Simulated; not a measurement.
## Run report: NaCaHfNbO6, single-point calculation

- system: NaCaHfNbO6 (F-43m, 10 atoms in the cell)
- method: DFT PBE, scalar-relativistic, plane waves, PAW, no spin polarisation

The structure derives from a Materials Project entry. Figures and captions count atoms from 1; the log counts them from 0 in places.

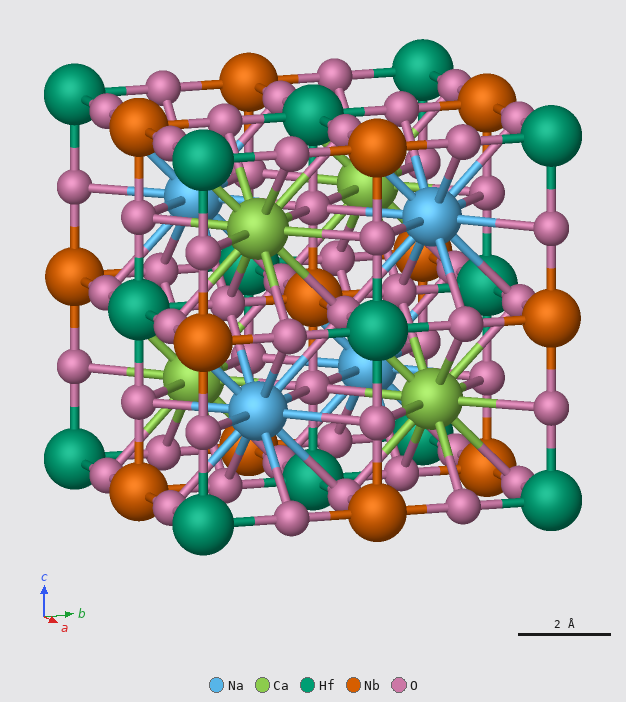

**Figure 1.** The input geometry (ball-and-stick view of the cell 4 times as large as that of the calculation, set on its symmetry axes, seen slightly off an axis). An atom can appear more than once, as a periodic image.

**The input**
```yaml
crystal:
  lattice:
    - [0.0, 4.05722163, 4.05722163]
    - [4.05722163, 0.0, 4.05722163]
    - [4.05722163, 4.05722163, 0.0]
  atoms:
    - { symbol: Na, position: [0.25, 0.25, 0.25] }
    - { symbol: Ca, position: [0.75, 0.75, 0.75] }
    - { symbol: Hf, position: [0.0, 0.0, 0.0] }
    - { symbol: Nb, position: [0.5, 0.5, 0.5] }
    - { symbol: O, position: [0.74635164, 0.25364836, 0.25364836] }
    - { symbol: O, position: [0.25364836, 0.74635164, 0.74635164] }
    - { symbol: O, position: [0.74635164, 0.74635164, 0.25364836] }
    - { symbol: O, position: [0.25364836, 0.25364836, 0.74635164] }
    - { symbol: O, position: [0.25364836, 0.74635164, 0.25364836] }
    - { symbol: O, position: [0.74635164, 0.25364836, 0.74635164] }
basis:
  ecutwfc: 420
  fft_grid_basis: typed
kpoints:
  mp_grid: { grid: [6, 6, 6] }
hamiltonian:
  xc: pbe
  pseudopotentials: { kind: paw }
scf:
  occupations: { method: gaussian, width: 0.05 }
  n_extra_bands: 10
output:
  forces: true
  stress: false
  eigenvalues: true
  bader: false
  write_density: false
  volumetric_format: npy
  band_densities:
    - { e_range: [-1.84, -1.23] }
    - { e_range: [1.23, 1.84] }
    - { e_range: [-6.21, -4.54] }
    - { e_range: [-4.54, -2.89] }
    - { e_range: [-6.22, -1.21] }
    - { e_range: [-11.0, -10.92] }
    - { e_range: [-18.42, -16.85] }
  dos:
    e_range: [-30, 8]
    de: 0.02
    method: { smearing: { sigma: 0.03, scheme: gaussian } }
    projected: { site_lists: { Ca: [Ca], Hf: [Hf], Na: [Na], Nb: [Nb], O: [O] } }
checkpoint:
  read: start.run
  write: ck
  compress: false
  write_wavefunctions: false
  write_every: 100000
```

Launch command:
```bash
dft run input.yaml --threads 2 --pin off --max-ram 4096MiB --backend cpu --events-out ev --progress --plain --runs-dir out
```

**What the program printed**
```
scf.n_extra_bands = 10 over 47 filled bands (N_el = 94.0): the run solves 57 bands
Engine: dft, aarch64-unknown-linux-gnu
Pseudopotentials: kind: paw
Pseudopotential: Na, paw, valence charge 9, recommended cutoff 420 eV (normal), Na.paw
Pseudopotential: Ca, paw, valence charge 10, recommended cutoff 420 eV (normal), Ca.paw
Pseudopotential: Hf, paw, valence charge 26, recommended cutoff 420 eV (normal), Hf.paw
Pseudopotential: Nb, paw, valence charge 13, recommended cutoff 420 eV (normal), Nb.paw
Pseudopotential: O, paw, valence charge 6, recommended cutoff 420 eV (normal), O.paw
Functional definition: PBE
  parameter kappa = 0.804
  parameter beta = 0.06672455060314922
  exchange = pbe_x(kappa = kappa, mu = beta*pi^2/3)
  correlation = pbe_c(beta = beta)
Crystal: 10 atoms, lattice volume = 133.572 Å³
Basis set: ecut = 420 eV, 2637 PW (Γ), exchange–correlation on 80×80×80 points (8 copies of the dense FFT grid, shifted against one another)
Bands: 57, of which v1, the nominal top of the filled ones, is band 47 counted from 1 (46 counted from 0)
Symmetry: 24 space group operations
Space group: F-43m (ITA 216), of the structure as read, at distance tolerance 5.1e-5 Å
k-points: 16 of 216 (time reversal used)
Non-local potential: Na, projectors of the file, l = 0: 3, l = 1: 2, l = 2: 1
Non-local potential: Ca, projectors of the file, l = 0: 3, l = 1: 2, l = 2: 2
Non-local potential: Hf, projectors of the file, l = 0: 3, l = 1: 2, l = 2: 2, l = 3: 3
Non-local potential: Nb, projectors of the file, l = 0: 3, l = 1: 2, l = 2: 2, l = 3: 1
Non-local potential: O, projectors of the file, l = 0: 2, l = 1: 2, l = 2: 1
PAW form: soft (Blöchl's): semilocal exchange-correlation on the pseudo side does not see the compensation charge
PAW one-centre angular grid: Na, 110 points (default); XC on 64 Gauss nodes
PAW one-centre angular grid: Ca, 110 points (default); XC on 64 Gauss nodes
PAW one-centre angular grid: Hf, 590 points (default); XC on 64 Gauss nodes
PAW one-centre angular grid: Nb, 590 points (default); XC on 64 Gauss nodes
PAW one-centre angular grid: O, 110 points (default); XC on 64 Gauss nodes
Initial density: read from a saved state, or passed on in memory by an earlier SCF of this step, an earlier step, the calling program or the single point that the run made first
Stability of the state it starts from, as read at its close in the unpolarized treatment: not read negative (Ritz values of 1 − χ₀K, real part plus size of imaginary part, from 1.0 to 1.4, by its mixing steps under the symmetry group of the SCF that read it)
Initial wavefunctions: pseudopotential atomic-orbital guess
Functional: x = pbe(κ = 0.804, μ = 0.2195149727645171), c = pbe(β = 0.06672455060314922)
iter 1 solved again at ethr=1.40e-7 eV; its pass at ethr=3.10e-3 eV (dr2=1.32e-4 eV) is discarded
SCF iter   1: F=—  HF=-26995.145089 eV  |F-HF|=—  |Δ(HF+E_count)|=         —  Δρ=5.23e-6  dr2=5.81e-8  ethr=1.40e-7  ⟨swp⟩=3.0  Hψ=6097  notcnv=0
eigensolver tolerance schedule: the retry pair's looser diagonalisation over-reported the residual by 2273.59 of it (diagonalisation noise at 0.11 of the residual, at the tolerance the schedule requests for it); recorded, not acted on — ethr = c·dr2/N_el stays at c = 1.0e-1
preconditioner: auto → Resta (q_TF=auto, 2.573 Å⁻¹)  ε∞=4.3  [insulator: Δε(μ)=2.483 eV  Ē_g=15.735 eV  σ=0.050 eV  W_gap=1.00  n_scr=50 (ndim 8)  ℏωp=28.7 eV  f_vac=0.050  D(μ)=0.00/eV (n_scr^D=0)  ε∞_Penn≈4.3]
SCF iter   2: F=—  HF=-26995.145088 eV  |F-HF|=—  |Δ(HF+E_count)|=   6.84e-7  Δρ=2.57e-6  dr2=2.27e-8  ethr=6.18e-11  ⟨swp⟩=8.1  Hψ=3843  notcnv=0
SCF iter   3: F=-26995.145088 eV  HF=-26995.145088 eV  |F-HF|=8.24e-9  |Δ(HF+E_count)|=   6.39e-9  Δρ=1.81e-6  dr2=1.38e-8  ethr=2.41e-11  ⟨swp⟩=2.0  Hψ=2640  notcnv=0
SCF 1 converged in 3 iterations: F = -26995.145088 eV  dr2 = 1.38e-8
  greatest PAW one-centre occupation: 0.999 electrons in one spin orbital (limit 2), on the Na atom at site 0 (counted from 0), in its partial waves of l = 0
SCF converged after 3 iterations
Free energy (F): -26995.145088 eV
Harris-Foulkes:  -26995.145088 eV  (|F-HF|=8.24e-9)
Internal energy: -26995.145088 eV  (E = F + TS)
E sigma→0 (E₀):  -26995.145088 eV
Fermi energy:    9.799101 eV
--- Per-component energies (eV) ---
  E_band       = -636.194901
  E_kinetic    = 2262.907257
  E_local      = -11749.447455  (includes V_loc(G=0)·N_el)
  E_nonlocal   = -663.568962
  E_hartree    = 4891.090167
  E_xc         = -1096.486156
  E_vxc        = -1267.582940  (∫ρ·V_xc dr)
  E_paw        = -12068.992766  (= ΣΔE_a)
  E_vpaw       = 999.302283  (= ΣTr[D̂ρ^β])
  E_aug_tail   = 0.014655  (compensation charges beyond the density's cutoff)
  E_ewald      = -8570.661830
  E_smearing   = -0.000000  (= −TS)
  E_closure    = -0.000000  (closes the sum)
  Σ components = -26995.145088   (vs F -26995.145088, Δ=0.00e0)
--- Forces (eV/Å), atoms counted from 1 ---
  atom   1  Na     0.00000000    -0.00000000     0.00000000
  atom   2  Ca    -0.00000000     0.00000000    -0.00000000
  atom   3  Hf     0.00000000    -0.00000000    -0.00000000
  atom   4  Nb    -0.00000000     0.00000000    -0.00000000
  atom   5  O      0.56782775     0.00000000    -0.00000000
  atom   6  O     -0.56782775    -0.00000000    -0.00000000
  atom   7  O      0.00000000    -0.00000000    -0.56782775
  atom   8  O      0.00000000     0.00000000     0.56782775
  atom   9  O     -0.00000000     0.56782775     0.00000000
  atom  10  O      0.00000000    -0.56782775    -0.00000000
  max |Σ_I F_I| component: 1.18e-16 eV/Å
--- Band table (eV; the first three rows and the last of 16) ---
  k-point 0: bands = ["-51.3521", "-46.2131", "-41.5866", "-31.4671", "-22.3634", "-22.3634", "-22.3634", "-20.2522", "-20.2522", "-20.2522", "-13.5001", "-13.5001", "-13.5001", "-12.4269", "-12.4269", "-12.4269", "-8.5896", "-7.9855", "-7.9855", "-7.0889", "-7.0889", "-7.0889", "-1.1665", "-1.1619", "-1.1619", "-1.1619", "-1.1470", "-1.1470", "-1.1470", "3.8713", "3.8713", "4.0839", "4.3759", "4.3759", "4.3759", "6.2261", "6.2261", "6.2261", "7.5320", "7.5320", "7.5320", "8.0253", "8.0253", "8.0253", "8.5578", "8.5578", "8.5578", "11.0404", "11.0404", "11.0404", "12.8125", "13.6976", "13.6976", "14.0060", "14.0060", "14.0060", "15.3784"]
  k-point 1: bands = ["-51.3521", "-46.2131", "-41.5866", "-31.4671", "-22.3633", "-22.3631", "-22.3631", "-20.2533", "-20.2531", "-20.2531", "-13.5008", "-13.5002", "-13.5002", "-12.4321", "-12.4277", "-12.4277", "-8.4910", "-7.9296", "-7.9296", "-7.1966", "-7.1524", "-7.1524", "-1.1665", "-1.1622", "-1.1622", "-1.1618", "-1.1528", "-1.1518", "-1.1518", "4.0545", "4.0545", "4.2762", "4.4462", "4.4996", "4.4996", "6.0180", "6.1640", "6.1640", "7.2195", "7.2195", "7.5890", "7.6305", "7.7908", "7.7908", "8.4193", "8.4193", "8.4872", "11.3119", "11.3802", "11.3802", "13.2059", "13.7953", "13.7953", "14.0244", "14.1074", "14.1074", "15.5534"]
  k-point 2: bands = ["-51.3521", "-46.2131", "-41.5866", "-31.4671", "-22.3629", "-22.3625", "-22.3625", "-20.2556", "-20.2547", "-20.2547", "-13.5020", "-13.5004", "-13.5004", "-12.4420", "-12.4292", "-12.4292", "-8.2238", "-7.7763", "-7.7763", "-7.4816", "-7.3205", "-7.3205", "-1.1664", "-1.1637", "-1.1629", "-1.1629", "-1.1617", "-1.1608", "-1.1608", "4.5358", "4.5358", "4.5361", "4.8727", "4.8727", "4.9305", "5.5571", "5.8594", "5.8594", "6.4962", "6.4962", "6.7843", "7.5412", "7.5412", "7.7421", "8.0993", "8.0993", "8.3076", "11.8515", "12.0027", "12.0027", "13.7639", "13.8747", "13.8747", "14.3918", "14.3918", "14.4080", "15.1263"]
  k-point 15: bands = ["-51.3521", "-46.2131", "-41.5866", "-31.4671", "-22.3644", "-22.3640", "-22.3629", "-20.2553", "-20.2525", "-20.2520", "-13.5029", "-13.5015", "-13.5007", "-12.4467", "-12.4366", "-12.4320", "-8.2175", "-8.1491", "-7.8232", "-7.3533", "-7.1210", "-7.0903", "-1.1663", "-1.1630", "-1.1627", "-1.1626", "-1.1614", "-1.1526", "-1.1503", "3.6635", "4.0665", "4.3584", "4.7078", "5.0938", "5.6729", "6.0545", "6.0634", "6.3804", "6.5357", "6.6626", "6.7892", "6.9599", "7.3427", "7.4061", "7.6208", "7.6714", "8.3264", "11.7529", "12.5424", "12.8174", "14.0934", "14.1334", "14.3945", "14.4920", "14.7593", "15.1511", "15.1824"]
--- Band densities, each state counted as filled ---
  window                                       electrons  max residual (eV)  cut levels
  e_range: [-1.84, -1.23]                       3.120370             2.2e-6           0
  e_range: [1.23, 1.84]                         1.055556             7.8e-5           0
  e_range: [-6.21, -4.54]                       9.870370             1.5e-6           0
  e_range: [-4.54, -2.89]                      12.629630             1.6e-6           0
  e_range: [-6.22, -1.21]                      36.000000             2.2e-6           0
  e_range: [-11, -10.92]                       14.000000             2.3e-6           0
  e_range: [-18.42, -16.85]                    12.000000             4.8e-7           0
```

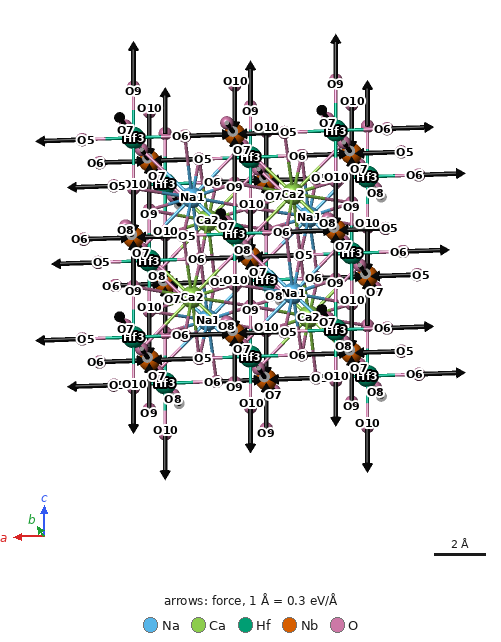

**Figure 2.** Forces on the atoms as black arrows (ball-and-stick view of the cell 4 times as large as that of the calculation, set on its symmetry axes, seen at an oblique angle; bonded neighbours outside the cell are drawn too; atoms are numbered from 1 in the order of the input). The largest act on all 6 O atoms (0.57 eV/Å). The geometry is not a stationary point of this energy.

**Summary**

```csv
quantity,value
outcome,converged
space group (tolerance 0.01 Å),F-43m (216)
electrons treated,94
free energy,−26995.1451 eV
Fermi energy,9.799 eV
gap on the k-point mesh,2.48 eV
largest force (length of the vector),0.568 eV/Å
hardware,"2 threads of Arm Neoverse N1, 98 GiB of memory available, shared host"
wall time,12 s (CPU time 22 s)
peak memory,0.46 GiB
```

**Remarks**

Spin–orbit coupling is left out, which matters for Hf.
